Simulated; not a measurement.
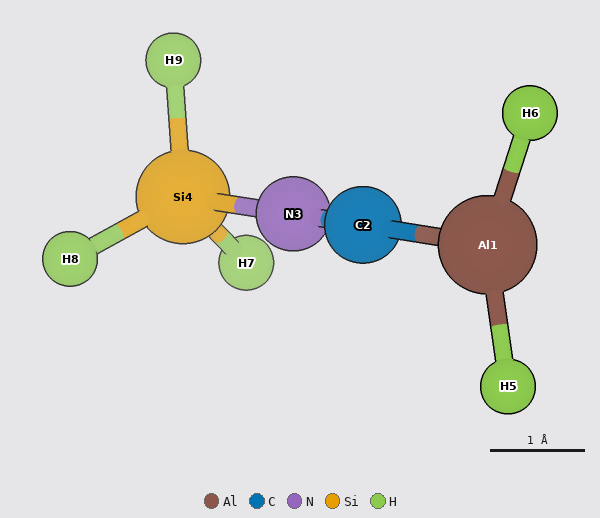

*The structure (ball-and-stick view, seen at a tilt; atoms are numbered from 1 in the order of the input). Sticks mark near contacts.*

Bond lengths as drawn: Al–C 2.06 Å, Al–H 1.56 Å, C–N 1.15 Å, H–Si 1.47 Å and N–Si 1.82 Å.

## Run report: CH₅AlNSi (charge +1), single-point calculation

System: CH₅AlNSi, charge +1.
Method: RKS wB97M-V/def2-TZVPP.

The geometry is a minimum found at another level. The geometry comes from this level: PBE0-D4/def2-TZVP.

### The input
```yaml
crystal:
  periodic: [false, false, false]
  atoms:
    - {symbol: Al, position_ang: [-1.082533, 2.326236, -1.149613]}
    - {symbol: C, position_ang: [-0.290704, 0.627002, -0.305543]}
    - {symbol: N, position_ang: [0.151673, -0.323628, 0.164692]}
    - {symbol: Si, position_ang: [0.852369, -1.831849, 0.905507]}
    - {symbol: H, position_ang: [-1.101857, 2.170956, -2.699821]}
    - {symbol: H, position_ang: [-1.461176, 3.334645, -0.023882]}
    - {symbol: H, position_ang: [-0.073828, -2.877895, 0.442444]}
    - {symbol: H, position_ang: [2.201174, -1.882132, 0.318372]}
    - {symbol: H, position_ang: [0.804891, -1.543325, 2.347843]}
basis:
  gaussian: {orbitals: def2-TZVPP}
total_charge: 1
hamiltonian: {xc: {name: wB97M-V}}
```

Hardware: 2 threads of Intel Xeon @ 2.50GHz, 15 GiB of memory available, shared host.

Command:
```bash
dft run in.yaml --threads 2 --pin off --events-out ev --progress --plain --max-ram 4352MiB
```

### Log
```
Functional definition: wB97M-V
  name "wB97M-V"
  cite "Mardirossian & Head-Gordon, J. Chem. Phys. 144, 214110 (2016) doi:10.1063/1.4952647"
  cite "Becke, J. Chem. Phys. 107, 8554 (1997) doi:10.1063/1.475007"
  cite "Vydrov & Van Voorhis, J. Chem. Phys. 133, 244103 (2010) doi:10.1063/1.3521275"
  # Of w^i u^j: cxij and so on, Table III.
  parameter omega = 0.3/bohr
  parameter cx = 0.15
  parameter cx01 = 1.007
  parameter cx10 = 0.259
  parameter css00 = 0.443
  parameter css04 = -1.437
  parameter css10 = -4.535
  parameter css20 = -3.390
  parameter css43 = 4.278
  parameter cos00 = 1.000
  parameter cos10 = 1.358
  parameter cos20 = 2.924
  parameter cos21 = -8.812
  parameter cos60 = -1.390
  parameter cos61 = 9.142
  parameter b = 6.0
  parameter c = 0.01
  gx(w, u) = 1 - cx + cx01*u + cx10*w
  gss(w, u) = css00 + css04*u^4 + css10*w + css20*w^2 + css43*w^4*u^3
  gos(w, u) = cos00 + cos10*w + (cos20 + cos21*u)*w^2 + (cos60 + cos61*u)*w^6
  exchange = spin_sum(e_x_unif_sr(omega)*gx(b97_w, b97_u_x)) + cx*exact_x_sr(omega) + exact_x_lr(omega)
  correlation = spin_sum(e_c_pw_mod_same_spin*gss(b97_w, b97_u_same))
      + integral(e_c_pw_mod_opposite_spin*gos(b97_w_opposite, b97_u_opposite)) + vv10(b, c)
1193 factors; their error is unknown
289 factors; integrals over basis functions are off by at most 1.1e-5 eV
mean field evaluation 1: about -17068.6850 eV, gradient 5.6e1 eV
mean field evaluation 2: about -17067.1526 eV, gradient 6.3e1 eV
mean field evaluation 4: about -17074.9381 eV, gradient 2.5e0 eV
mean field evaluation 8: about -17074.9605 eV, gradient 8.1e-2 eV
mean field evaluation 16: about -17074.9704 eV, gradient 6.6e-5 eV
mean field -17074.97042185 eV, -627.4935891722 hartree, gradient 6.6e-5 eV, S^2 0.000000; 0 other end points of the search recorded, 0 dependent functions left out
reference -17074.97048820 eV, -627.4935916108 hartree; 22, 22 occupied and 194, 194 virtual orbitals, 1193 factors
Total energy: -17074.97048820 eV, -627.4935916108 hartree
```

### Results in brief

| quantity | value |
| --- | --- |
| outcome | converged |
| total energy | −17074.9705 eV |
| SCF solution under orbital rotations | stable |
| wall time | 9.5 s (CPU time 18 s) |
| peak memory | 0.54 GiB |
